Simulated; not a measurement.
As₃Te₂: single-point calculation

The run: single-point calculation of As₃Te₂, multiplicity 2. Method and program: UKS PBE-QIDH (frozen core)/def2-TZVP.

The geometry comes from this level: B3LYP-D4/def2-SVP.

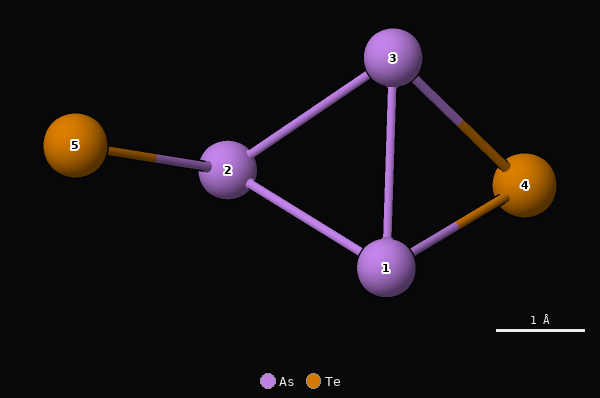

Figure 1. The structure as given in the input (ball-and-stick view, seen at a tilt; atoms are numbered from 1 in the order of the input).

### Summary

| quantity | value |
| --- | --- |
| outcome | converged |
| total energy | −197056.8404 eV |
| mean-field energy | −197039.7538 eV |
| ⟨S²⟩ | 0.767 |
| SCF solution under orbital rotations | stable |
| hardware | 4 threads of Arm Neoverse V1, 23 GiB of memory available, shared host |
| wall time | 98 s (CPU time 6.4 min) |
| peak memory | 1.6 GiB |

### Input
```yaml
crystal:
  periodic: [false, false, false]
  atoms:
    - {symbol: As, position_ang: [1.432660, 0.347550, 0.304403]}
    - {symbol: As, position_ang: [-0.423581, -1.002511, -0.726888]}
    - {symbol: As, position_ang: [-0.836430, 1.115868, 0.566767]}
    - {symbol: Te, position_ang: [0.587709, 2.209947, -1.389442]}
    - {symbol: Te, position_ang: [-0.760349, -2.670864, 1.245161]}
basis:
  gaussian: {orbitals: def2-TZVP, initial_orbitals: start.molden}
magnetization: {spin_polarized: true, initial_magnetization: 1}
hamiltonian: {xc: {name: PBE-QIDH}}
scf: {omitted_lower_state_checks: [starts]}
```

Run as:
```bash
dft run in.yaml --threads 4 --pin off --events-out ev --progress --plain --max-ram 4787MiB
```

### What the program printed
```
Functional definition: PBE-QIDH
  name "PBE-QIDH"
  cite "Brémond, Sancho-García, Pérez-Jiménez & Adamo, J. Chem. Phys. 141, 031101 (2014) doi:10.1063/1.4890314"
  cite "Perdew, Burke & Ernzerhof, Phys. Rev. Lett. 77, 3865 (1996) doi:10.1103/PhysRevLett.77.3865"
  parameter a = 3^(-1/3)
  parameter c = 1/3
  exchange = (1 - a)*pbe_x + a*exact_x
  correlation = (1 - c)*pbe_c + c*(mp2_os + mp2_ss)
these checks for a lower state are left out or cut short: starts
1933 factors; integrals over basis functions are off by at most 6.1e-4 eV
mean field evaluation 1: about -197038.8603 eV, gradient 1.7e1 eV
mean field evaluation 2: about -197039.3524 eV, gradient 6.5e-1 eV
mean field evaluation 4: about -197039.7536 eV, gradient 3.5e-2 eV
mean field evaluation 8: about -197039.7538 eV, gradient 1.2e-6 eV
mean field -197039.75376042 eV, -7241.0773923534 hartree, gradient 9.3e-8 eV, S^2 0.766547; 0 other end points of the search recorded, 0 dependent functions left out
35 core orbitals not correlated: weight in the atoms' cores, before any rotation towards them, 1.000 or more for the frozen orbitals, at most 0.000 for the correlated occupied ones
reference -197039.75377208 eV, -7241.0773927819 hartree; 39, 38 occupied and 170, 171 virtual orbitals, 1933 factors
second order -51.25986593 eV of doubles, -0.00000000 eV of singles
Total energy: -197056.84039406 eV, -7241.7053145579 hartree
Checks for a lower state left out: starts
```
